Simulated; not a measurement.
Run report: Ga2AsP, single-point calculation

System: Ga2AsP (P3m1, 16 atoms in the cell).
Method: DFT, PBEsol, plane waves, PAW, no spin polarisation.

The structure derives from a Materials Project entry. Figures and captions count atoms from 1; the log counts them from 0 in places.

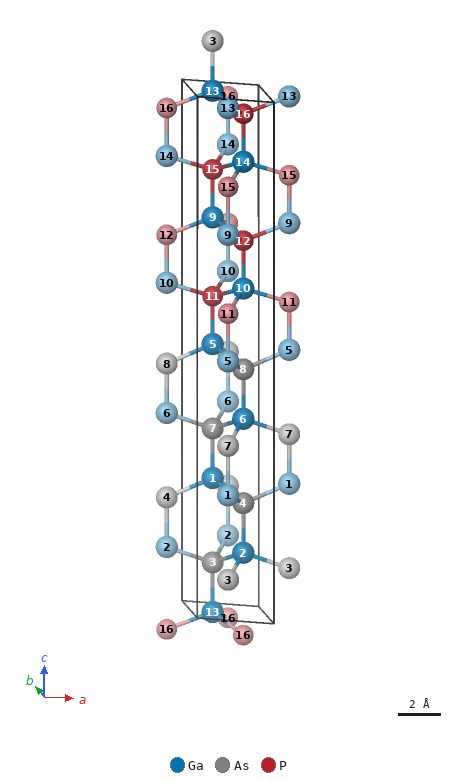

The structure (ball-and-stick view of the cell of the calculation, seen slightly off an axis; neighbours outside the cell are drawn fainter; atoms are numbered from 1 in the order of the input).

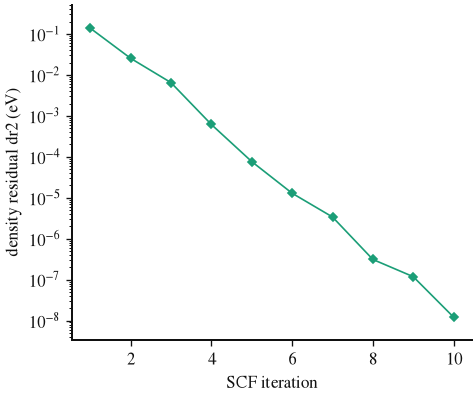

Convergence of the self-consistent field: density residual dr2 against the SCF iteration. The residual falls at every step.

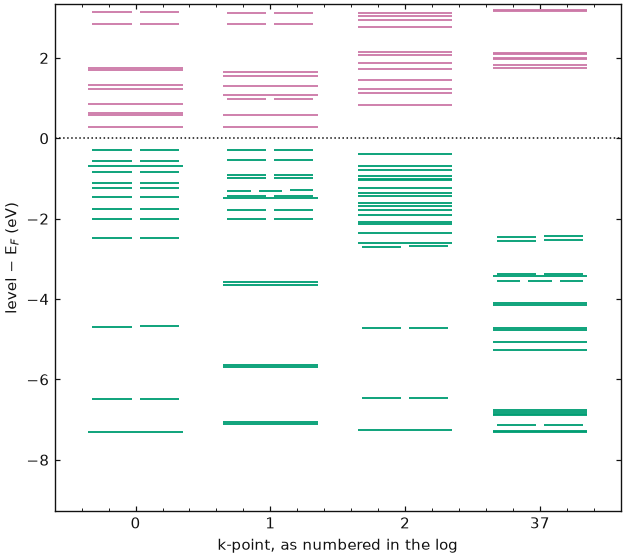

Kohn–Sham levels near the Fermi level (dotted) at the few k-points that the log prints; levels within 0.02 eV of each other stand side by side. Among these points the highest filled and lowest empty levels are 0.57 eV apart, which is the gap on the mesh.

The input that produced these results follows, with the program's output.

**The input**
```yaml
crystal:
  lattice:
    - [3.9095396477, 0.0, 0.0]
    - [-1.9547698238, 3.385760652, 0.0]
    - [0.0, 0.0, 25.7969646103]
  atoms:
    - { symbol: Ga, position: [0.3333333333, 0.6666666667, 0.2500742733] }
    - { symbol: Ga, position: [0.6666666667, 0.3333333333, 0.1216626954] }
    - { symbol: As, position: [0.3333333333, 0.6666666667, 0.0882203731] }
    - { symbol: As, position: [0.6666666667, 0.3333333333, 0.216634675] }
    - { symbol: Ga, position: [0.3333333333, 0.6666666667, 0.5070432518] }
    - { symbol: Ga, position: [0.6666666667, 0.3333333333, 0.3784859917] }
    - { symbol: As, position: [0.3333333333, 0.6666666667, 0.3450516318] }
    - { symbol: As, position: [0.6666666667, 0.3333333333, 0.4734034213] }
    - { symbol: Ga, position: [0.3333333333, 0.6666666667, 0.7500052297] }
    - { symbol: Ga, position: [0.6666666667, 0.3333333333, 0.6283979834] }
    - { symbol: P, position: [0.3333333333, 0.6666666667, 0.5986830261] }
    - { symbol: P, position: [0.6666666667, 0.3333333333, 0.7202775622] }
    - { symbol: Ga, position: [0.3333333333, 0.6666666667, 0.9930281771] }
    - { symbol: Ga, position: [0.6666666667, 0.3333333333, 0.8716148264] }
    - { symbol: P, position: [0.3333333333, 0.6666666667, 0.8418826624] }
    - { symbol: P, position: [0.6666666667, 0.3333333333, 0.9635342194] }
basis:
  ecutwfc: 420
  xc_grid: 2
kpoints:
  mp_grid: { grid: [12, 12, 2] }
hamiltonian:
  xc: pbesol
scf:
  occupations: { method: gaussian, width: 0.01 }
output:
  forces: true
  eigenvalues: true
  stress: true
```

Run as:
```bash
dft run input.yaml --threads 2 --pin off --max-ram 5120MiB --backend cpu --events-out ev --progress --plain --runs-dir out
```

**Log**
```
Engine: dft, aarch64-unknown-linux-gnu
Pseudopotentials: kind: paw
Pseudopotential: Ga, paw, valence charge 13, recommended cutoff 420 eV (normal), Ga.paw
Pseudopotential: As, paw, valence charge 15, recommended cutoff 420 eV (normal), As.paw
Pseudopotential: P, paw, valence charge 5, recommended cutoff 420 eV (normal), P.paw
Functional definition: PBEsol
  exchange = pbesol_x
  correlation = pbesol_c
Crystal: 16 atoms, lattice volume = 341.468 Å³
Basis set: ecut = 420 eV, 6807 PW (Γ), exchange–correlation on 54×54×360 points (8 copies of the dense FFT grid, shifted against one another)
Bands: 111, of which v1, the nominal top of the filled ones, is band 92 counted from 1 (91 counted from 0)
Symmetry: 6 space group operations
Space group: P3m1 (ITA 156), of the structure as read, at distance tolerance 7.0e-5 Å
k-points: 38 of 288 (time reversal used)
Non-local potential: Ga, projectors of the file, l = 0: 2, l = 1: 2, l = 2: 3, l = 3: 1
Non-local potential: As, projectors of the file, l = 0: 2, l = 1: 2, l = 2: 3, l = 3: 1
Non-local potential: P, projectors of the file, l = 0: 2, l = 1: 2, l = 2: 2
PAW form: soft (Blöchl's): semilocal exchange-correlation on the pseudo side does not see the compensation charge
PAW frozen core: Ga, regenerated for the run's functional, and the local potential with it (the file was generated under x = pbe(κ = 0.804, μ = 0.2195149727645171), c = pbe(β = 0.06672455060314922))
PAW frozen core: As, regenerated for the run's functional, and the local potential with it (the file was generated under x = pbe(κ = 0.804, μ = 0.2195149727645171), c = pbe(β = 0.06672455060314922))
PAW frozen core: P, regenerated for the run's functional, and the local potential with it (the file was generated under x = pbe(κ = 0.804, μ = 0.2195149727645171), c = pbe(β = 0.06672455060314922))
PAW one-centre angular grid: Ga, 590 points (default); XC on 64 Gauss nodes
PAW one-centre angular grid: As, 590 points (default); XC on 64 Gauss nodes
PAW one-centre angular grid: P, 110 points (default); XC on 64 Gauss nodes
Initial density: superposition of atomic densities (neutral atoms: chi_scale 0, normalization atom), corrected by the library's trained network
Initial wavefunctions: pseudopotential atomic-orbital guess
Functional: x = pbesol(κ = 0.804, μ = 0.12345679012345678), c = pbesol(β = 0.046)
SCF iter   1: F=—  HF=-52163.407421 eV  |F-HF|=—  |Δ(HF+E_count)|=         —  Δρ=3.82e-3  dr2=1.39e-1  ethr=1.77e-3  ⟨swp⟩=6.8  Hψ=16643  notcnv=0  defer=22
preconditioner: auto → Resta (q_TF=auto, 2.461 Å⁻¹)  ε∞=3.9  [insulator: Δε(μ)=0.697 eV  Ē_g=14.090 eV  σ=0.010 eV  W_gap=1.00  n_scr=98 (ndim 8)  ℏωp=24.1 eV  f_vac=0.046  D(μ)=0.00/eV (n_scr^D=0)  ε∞_Penn≈3.9]
SCF iter   2: F=—  HF=-52163.365978 eV  |F-HF|=—  |Δ(HF+E_count)|=   4.14e-2  Δρ=1.89e-3  dr2=2.55e-2  ethr=7.54e-5  ⟨swp⟩=2.2  Hψ=5836  notcnv=0  defer=440
SCF iter   3: F=—  HF=-52163.362292 eV  |F-HF|=—  |Δ(HF+E_count)|=   3.69e-3  Δρ=8.40e-4  dr2=6.49e-3  ethr=1.39e-5  ⟨swp⟩=3.2  Hψ=5006  notcnv=0  defer=250
automatic band count: iteration 3 solves 106 bands in place of 111: the levels show a gap, and the empty bands left out lie too high to hold charge; the band table lists the bands solved (type scf.n_extra_bands for more)
SCF iter   4: F=—  HF=-52163.361775 eV  |F-HF|=—  |Δ(HF+E_count)|=   5.18e-4  Δρ=3.10e-4  dr2=6.17e-4  ethr=3.52e-6  ⟨swp⟩=2.3  Hψ=5095  notcnv=0  defer=250
SCF iter   5: F=—  HF=-52163.361883 eV  |F-HF|=—  |Δ(HF+E_count)|=   1.09e-4  Δρ=1.32e-4  dr2=7.65e-5  ethr=3.36e-7  ⟨swp⟩=2.3  Hψ=7320  notcnv=0  defer=250
SCF iter   6: F=—  HF=-52163.361934 eV  |F-HF|=—  |Δ(HF+E_count)|=   5.06e-5  Δρ=4.43e-5  dr2=1.29e-5  ethr=4.15e-8  ⟨swp⟩=2.1  Hψ=7484  notcnv=0  defer=250
SCF iter   7: F=—  HF=-52163.361938 eV  |F-HF|=—  |Δ(HF+E_count)|=   4.32e-6  Δρ=1.81e-5  dr2=3.39e-6  ethr=7.04e-9  ⟨swp⟩=2.1  Hψ=6282  notcnv=0  defer=250
SCF iter   8: F=—  HF=-52163.361939 eV  |F-HF|=—  |Δ(HF+E_count)|=   9.78e-7  Δρ=7.27e-6  dr2=3.11e-7  ethr=1.84e-9  ⟨swp⟩=2.1  Hψ=7241  notcnv=0  defer=250
SCF iter   9: F=—  HF=-52163.361940 eV  |F-HF|=—  |Δ(HF+E_count)|=   3.30e-7  Δρ=3.48e-6  dr2=1.18e-7  ethr=5.43e-11  ⟨swp⟩=11.1  Hψ=18056  notcnv=0
SCF iter  10: F=-52163.361940 eV  HF=-52163.361940 eV  |F-HF|=7.32e-9  |Δ(HF+E_count)|=   3.27e-8  Δρ=1.56e-6  dr2=1.21e-8  ethr=5.43e-11  ⟨swp⟩=4.0  Hψ=14643  notcnv=0
SCF 1 converged in 10 iterations: F = -52163.361940 eV  dr2 = 1.21e-8
  greatest PAW one-centre occupation: 0.999 electrons in one spin orbital (limit 2), on the As atom at site 3 (counted from 0), in its partial waves of l = 2
SCF converged after 10 iterations
Free energy (F): -52163.361940 eV
Harris-Foulkes:  -52163.361940 eV  (|F-HF|=7.32e-9)
Internal energy: -52163.361940 eV  (E = F + TS)
E sigma→0 (E₀):  -52163.361940 eV
Fermi energy:    8.178598 eV
--- Per-component energies (eV) ---
  E_band       = -1508.478790
  E_kinetic    = 1622.404261
  E_local      = -33983.263372  (includes V_loc(G=0)·N_el)
  E_nonlocal   = 871.452969
  E_hartree    = 16702.977885
  E_xc         = -1107.694320
  E_vxc        = -1025.884588  (∫ρ·V_xc dr)
  E_paw        = -24986.310620  (= ΣΔE_a)
  E_vpaw       = -2399.142870  (= ΣTr[D̂ρ^β])
  E_aug_tail   = -0.000923  (compensation charges beyond the density's cutoff)
  E_ewald      = -11293.881741
  E_core_change = 10.953922  (= ΣΔE_core)
  E_smearing   = -0.000000  (= −TS)
  E_closure    = 0.000000  (closes the sum)
  Σ components = -52163.361940   (vs F -52163.361940, Δ=0.00e0)
--- Forces (eV/Å), atoms counted from 1 ---
  atom   1  Ga     0.00000000    -0.00000000     0.00074122
  atom   2  Ga    -0.00000000     0.00000000     0.00067978
  atom   3  As     0.00000000    -0.00000000    -0.00163881
  atom   4  As    -0.00000000     0.00000000    -0.00025605
  atom   5  Ga     0.00000000    -0.00000000     0.00140884
  atom   6  Ga    -0.00000000     0.00000000     0.00095580
  atom   7  As     0.00000000    -0.00000000    -0.00103340
  atom   8  As    -0.00000000     0.00000000    -0.00106008
  atom   9  Ga     0.00000000    -0.00000000     0.00159684
  atom  10  Ga     0.00000000     0.00000000     0.00175807
  atom  11  P      0.00000000    -0.00000000    -0.00045091
  atom  12  P     -0.00000000     0.00000000    -0.00165627
  atom  13  Ga     0.00000000    -0.00000000     0.00178345
  atom  14  Ga    -0.00000000     0.00000000     0.00111435
  atom  15  P      0.00000000    -0.00000000    -0.00173991
  atom  16  P     -0.00000000     0.00000000    -0.00219795
  max |Σ_I F_I| component: 4.99e-6 eV/Å
--- Stress (GPa, compression-positive) ---
       -0.006727      -0.000000      -0.000000
       -0.000000      -0.006727       0.000000
       -0.000000       0.000000      -0.007114
  P = ⅓ Tr σ = -0.0069 GPa (-0.069 kbar)
--- Band table (eV; the first three rows and the last of 38) ---
  k-point 0: bands = ["-27.3952", "-27.3944", "-27.3901", "-27.3901", "-27.3881", "-27.3881", "-27.3835", "-27.3784", "-27.3784", "-27.3772", "-27.3772", "-27.3759", "-27.3759", "-27.3651", "-27.3651", "-27.3613", "-27.3551", "-27.3551", "-27.3429", "-27.3429", "-7.2467", "-7.2205", "-7.1941", "-7.1768", "-7.1768", "-7.1679", "-7.1551", "-7.1551", "-7.1439", "-7.1439", "-7.1312", "-7.1312", "-7.1029", "-7.1017", "-7.1017", "-7.0778", "-7.0752", "-7.0752", "-7.0628", "-7.0628", "-7.0514", "-7.0498", "-7.0498", "-7.0293", "-7.0293", "-7.0267", "-7.0204", "-7.0204", "-7.0104", "-7.0104", "-6.9898", "-6.9898", "-6.9538", "-6.9538", "-6.9432", "-6.9432", "-6.9330", "-6.9330", "-6.9100", "-6.9100", "-5.1068", "-4.9025", "-4.8531", "-4.3654", "-4.3249", "-3.6770", "-3.5599", "-3.0541", "0.8740", "1.6824", "1.6862", "3.4904", "3.5007", "5.6872", "5.7015", "6.1806", "6.1806", "6.4094", "6.4094", "6.7107", "6.7107", "6.9512", "6.9512", "7.0699", "7.0699", "7.3445", "7.3445", "7.4809", "7.6071", "7.6071", "7.8948", "7.8948", "8.4623", "8.7500", "8.7966", "9.0242", "9.4016", "9.5045", "9.8664", "9.9183", "11.0284", "11.0284", "11.3193", "11.3193", "11.5640", "11.5640"]
  k-point 1: bands = ["-27.3952", "-27.3944", "-27.3901", "-27.3901", "-27.3881", "-27.3881", "-27.3835", "-27.3784", "-27.3784", "-27.3772", "-27.3772", "-27.3759", "-27.3759", "-27.3651", "-27.3651", "-27.3613", "-27.3551", "-27.3551", "-27.3429", "-27.3429", "-7.2467", "-7.2205", "-7.1940", "-7.1768", "-7.1768", "-7.1679", "-7.1551", "-7.1551", "-7.1439", "-7.1439", "-7.1312", "-7.1312", "-7.1029", "-7.1017", "-7.1017", "-7.0778", "-7.0752", "-7.0752", "-7.0628", "-7.0628", "-7.0514", "-7.0498", "-7.0498", "-7.0293", "-7.0293", "-7.0267", "-7.0204", "-7.0204", "-7.0104", "-7.0104", "-6.9898", "-6.9898", "-6.9538", "-6.9538", "-6.9432", "-6.9432", "-6.9330", "-6.9330", "-6.9099", "-6.9099", "-5.0930", "-4.9836", "-4.6742", "-4.6260", "-4.0217", "-3.9519", "-3.4045", "-3.0894", "1.0641", "1.1274", "2.4812", "2.5464", "4.5310", "4.6133", "6.1810", "6.1810", "6.4063", "6.4063", "6.7032", "6.7392", "6.7392", "6.8737", "6.8737", "6.8856", "7.1888", "7.1888", "7.2591", "7.2591", "7.6304", "7.6304", "7.8897", "7.8897", "8.4638", "8.7501", "9.1473", "9.1628", "9.2478", "9.4786", "9.7361", "9.8353", "11.0323", "11.0323", "11.2931", "11.2931", "11.5230", "11.6049"]
  k-point 2: bands = ["-27.3951", "-27.3943", "-27.3901", "-27.3900", "-27.3881", "-27.3880", "-27.3834", "-27.3784", "-27.3783", "-27.3773", "-27.3772", "-27.3759", "-27.3758", "-27.3651", "-27.3650", "-27.3613", "-27.3551", "-27.3550", "-27.3429", "-27.3428", "-7.2482", "-7.2221", "-7.1964", "-7.1806", "-7.1746", "-7.1659", "-7.1555", "-7.1528", "-7.1443", "-7.1416", "-7.1312", "-7.1288", "-7.1062", "-7.1024", "-7.1014", "-7.0809", "-7.0763", "-7.0750", "-7.0644", "-7.0625", "-7.0548", "-7.0507", "-7.0495", "-7.0352", "-7.0272", "-7.0242", "-7.0185", "-7.0183", "-7.0092", "-7.0082", "-6.9897", "-6.9875", "-6.9551", "-6.9536", "-6.9445", "-6.9430", "-6.9344", "-6.9328", "-6.9113", "-6.9098", "-5.0283", "-4.8260", "-4.7771", "-4.2933", "-4.2530", "-3.6109", "-3.4937", "-2.9921", "0.9165", "1.7091", "1.7125", "3.4618", "3.4707", "5.4836", "5.4947", "5.5659", "5.8188", "6.0373", "6.0883", "6.2705", "6.3966", "6.5026", "6.5688", "6.7465", "6.8081", "6.9365", "7.1296", "7.1759", "7.2306", "7.3989", "7.4817", "7.7811", "9.0165", "9.2980", "9.4141", "9.6214", "9.9122", "10.0529", "10.2400", "10.3192", "10.9442", "11.1239", "11.2146", "11.2943", "11.5305", "11.7181"]
  k-point 37: bands = ["-27.3941", "-27.3933", "-27.3902", "-27.3900", "-27.3884", "-27.3880", "-27.3823", "-27.3777", "-27.3777", "-27.3775", "-27.3772", "-27.3751", "-27.3751", "-27.3643", "-27.3643", "-27.3602", "-27.3553", "-27.3550", "-27.3421", "-27.3421", "-7.2701", "-7.2495", "-7.2386", "-7.2130", "-7.2090", "-7.1568", "-7.1417", "-7.1336", "-7.1319", "-7.1313", "-7.1196", "-7.1186", "-7.1127", "-7.1062", "-7.1048", "-7.1027", "-7.1005", "-7.0885", "-7.0773", "-7.0771", "-7.0679", "-7.0651", "-7.0594", "-7.0526", "-7.0124", "-6.9985", "-6.9958", "-6.9871", "-6.9859", "-6.9752", "-6.9736", "-6.9633", "-6.9588", "-6.9563", "-6.9480", "-6.9458", "-6.9385", "-6.9354", "-6.9166", "-6.9147", "-2.6850", "-2.6695", "-2.6492", "-2.6361", "-2.3879", "-2.3734", "-2.3357", "-2.3180", "0.8769", "0.9024", "1.0434", "1.0488", "1.3038", "1.3245", "1.3798", "1.4135", "2.9074", "3.0995", "3.4007", "3.4517", "4.0314", "4.0903", "4.6177", "4.6280", "4.6308", "4.7514", "4.7979", "4.8027", "5.6263", "5.6397", "5.7220", "5.7361", "9.9304", "10.0073", "10.1566", "10.1773", "10.2777", "10.2992", "11.3416", "11.3743", "11.9200", "11.9659", "12.0632", "12.1073", "13.3314", "13.3682"]
```

**Key numbers**

- outcome: converged
- space group (tolerance 0.01 Å): P3m1 (156)
- electrons treated: 184
- free energy: −52163.3619 eV
- Fermi energy: 8.179 eV
- gap on the k-point mesh: 0.57 eV
- pressure: −0.01 GPa
- largest force (length of the vector): 0.002 eV/Å
- hardware: 2 threads of Arm Neoverse V2, 24 GiB of memory available, shared host
- wall time: 86 s (CPU time 2.8 min)
- peak memory: 1.3 GiB

Settings chosen away from the usual ones: basis.xc_grid set to 2.
